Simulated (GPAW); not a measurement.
TlBr (Pm-3m): refractive index against wavelength

The refractive index of TlBr (Pm-3m) below the direct gap (1.63 eV on the mesh) is read from one computed spectrum, n = √(Re ε).

Symmetry: Pm-3m, No. 221, cubic system. Conventional cell: a = 3.980 Å, b = 3.980 Å, c = 3.980 Å, α = 90.00°, β = 90.00°, γ = 90.00°. Tl on site a is surrounded by 8 Br at 3.45 Å. Br on site b is surrounded by 8 Tl at 3.45 Å.

Method: GPAW 26.7.0, LDA, RPA, k-mesh 10×10×10, local fields up to 80 eV, Lorentzian half width 0.1 eV.

Launch of the response step: `OMP_NUM_THREADS=1 python df.py`. The run took 65 s, its band step included, on 1 thread of Arm Neoverse V2, with other jobs on the host.

| wavelength (nm) | photon energy E (eV) | n |
| --- | --- | --- |
| 3000 | 0.413 | 2.4679 |
| 2000 | 0.620 | 2.4811 |
| 1550 | 0.800 | 2.4978 |
| 1310 | 0.946 | 2.5157 |
| 1064 | 1.165 | ? |

In the single-oscillator model n² − 1 = E₀E_d/(E₀² − E²), so 1/(n² − 1) = E₀/E_d − E²/(E₀E_d) is linear in E².

Working, on the rows shown:

| x = E² (eV²) | y = 1/(n² − 1) |
| --- | --- |
| 0.170801 | 0.196443 |
| 0.384302 | 0.193954 |
| 0.639837 | 0.190876 |
| 0.895757 | 0.187661 |

Means: x̄ = 0.52267, ȳ = 0.19223. Σ(x − x̄)(y − ȳ) = -0.003584, Σ(x − x̄)² = 0.2959. Slope = -0.003584 / 0.2959 = -0.01211; intercept = ȳ − slope · x̄ = 0.19857. Turned back into n, the line misses the rows shown by at most 0.00034.

Task: Predict the last column of the withheld row from the fit.

Result: At x = 1.3578 the line gives y = 0.18212, that is 2.5477. The run gave 2.5520, so the extrapolation is off by 0.0043, 5 % of the range in the table.

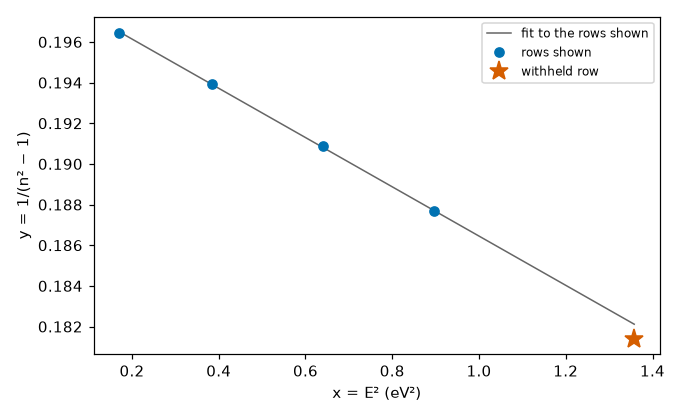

Refitted with all rows, the slope is -0.01268 and the intercept 0.19881. These give E₀ = √(intercept/−slope) = 3.96 eV and E_d = E₀/intercept = 19.9 eV; E₀ is 2.4 times the direct gap. The electronic limit at long wavelengths, without lattice vibrations, is n = √(1 + 1/intercept) = 2.456. Excitons are left out. The values come from a sum over the points of one k-mesh and carry its error, which grows as the direct gap shrinks. Spin-orbit coupling is left out.
